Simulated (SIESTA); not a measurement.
System: BaTiO₃, space group P4mm (No. 99).

Input file:
```
from ase import Atoms
from ase.calculators.siesta import Siesta
from ase.units import Ry, GPa
from ase.calculators.mixing import SumCalculator
from dftd3.ase import DFTD3
from ase.eos import EquationOfState

atoms = Atoms(
    ['Ba', 'Ti', 'O', 'O', 'O'],
    cell=[
        [3.9998, 0.0, 0.0],
        [0.0, 3.9998, 0.0],
        [0.0, 0.0, 4.018],
    ],
    scaled_positions=[
        [0.0, 0.0, 0.0],
        [0.5, 0.5, 0.49],
        [0.0, 0.5, 0.517],
        [0.5, 0.0, 0.517],
        [0.5, 0.5, 0.019],
    ],
    pbc=True,
)

fdf = {
    'SCFMustConverge': False,
    'OccupationFunction': 'FD',
    'ElectronicTemperature': '0.05 eV',
    'MaxSCFIterations': '120',
    'SCF.Mixer.Method': 'Pulay',
    'SCF.Mixer.Weight': '0.25',
    'SCF.Mixer.History': '8',
    'SCF.DM.Tolerance': '5.0e-05',
    'SCF.H.Tolerance': '1.0e-03 eV',
    'WriteForces': 'true',
    'Charge.Mulliken': 'end',
    'Charge.Hirshfeld': 'end',
    'Charge.Voronoi': 'end',
    'SaveRho': 'true',
    'SaveElectrostaticPotential': 'true',
    'PAO.Basis': ['Ba.1 5', 'n=5 0 1', '  4.539', 'n=6 0 2', '  9.500 0.000', 'n=5 1 1', '  5.436', 'n=6 1 1', '  9.500', 'n=5 2 1', '  7.000'],
}
calc = Siesta(
    label="BaTiO3",
    command="siesta < PREFIX.fdf > PREFIX.out",
    pseudo_path="pseudos",
    pseudo_qualifier="",
    xc=('GGA', 'PBEsol'),
    basis_set="DZP",
    mesh_cutoff=800 * Ry,
    energy_shift=0.002 * Ry,
    kpts=[7, 7, 7],
    spin="non-polarized",
    fdf_arguments=fdf,
)
disp = DFTD3(method="PBEsol", damping="d3bj")
atoms.calc = SumCalculator([calc, disp])

cell0 = atoms.cell.copy()
volumes, energies = [], []
for x in [0.94, 0.96, 0.98, 1.0, 1.02, 1.04, 1.06]:
    atoms.set_cell(cell0 * x ** (1 / 3), scale_atoms=True)
    volumes.append(atoms.get_volume() / len(atoms))
    energies.append((calc.get_potential_energy(atoms, force_consistent=True) + disp.get_potential_energy(atoms)) / len(atoms))
    print(f"V = {volumes[-1]:.5f} A^3/atom   F = {energies[-1]:.6f} eV/atom", flush=True)
v0, e0, b0 = EquationOfState(volumes, energies, eos="birchmurnaghan").fit()
print(f"v0 = {v0:.4f} A^3/atom, e0 = {e0:.5f} eV/atom, B0 = {b0 / GPa:.1f} GPa")
```

Launched with:
```bash
python run.py
```

Computed with SIESTA 5.4.2: DFT in numerical atomic orbitals with pseudopotentials, no spin polarisation; energies at scaled volumes of the given cell, shape and fractions fixed, counted from the fit's minimum, third-order Birch-Murnaghan fit. Level: PBEsol with D3(BJ).

- k mesh: 7×7×7
- occupations: Fermi–Dirac
- smearing width: 0.05 eV
- potentials: PseudoDojo 0.4 standard, converted to PSML
- program settings: basis DZP, mesh cutoff 800 Ry

What does the calculation give for the energy against volume? The volume takes the values 12.08, 12.34, 12.60, 12.86, 13.11, 13.37, 13.63 Å³/atom.

A third-order Birch–Murnaghan fit gives V0 = 12.51 Å³/atom, B0 = 189 GPa and B′ = 4.4. The energy is 8.98 meV/atom at volume 12.08 Å³/atom and 50.60 meV/atom at 13.63 Å³/atom; the lowest computed point is at volume 12.60 Å³/atom (0.39 meV/atom), and no other minimum shows.

```json
{"volume (Å³/atom)": "12.08", "energy (meV/atom)": "8.98"}
{"volume (Å³/atom)": "12.34", "energy (meV/atom)": "1.34"}
{"volume (Å³/atom)": "12.60", "energy (meV/atom)": "0.39"}
{"volume (Å³/atom)": "12.86", "energy (meV/atom)": "5.43"}
{"volume (Å³/atom)": "13.11", "energy (meV/atom)": "15.87"}
{"volume (Å³/atom)": "13.37", "energy (meV/atom)": "31.10"}
{"volume (Å³/atom)": "13.63", "energy (meV/atom)": "50.60"}
```

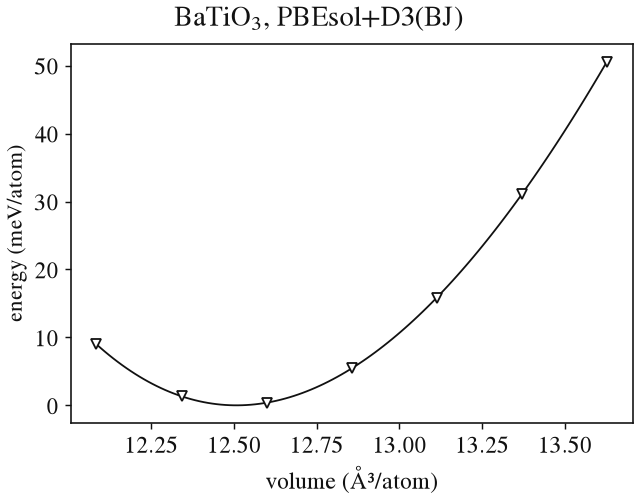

Caveats: shape and atomic fractions are frozen while scaling, which makes layered, chain and framework solids too stiff.

Cost: the PBEsol+D3(BJ) equation of state behind this (5 atoms in its input) took 41 min on one thread of Intel Xeon at 2.5 GHz (Skylake/Cascade Lake). The host was shared with other jobs.
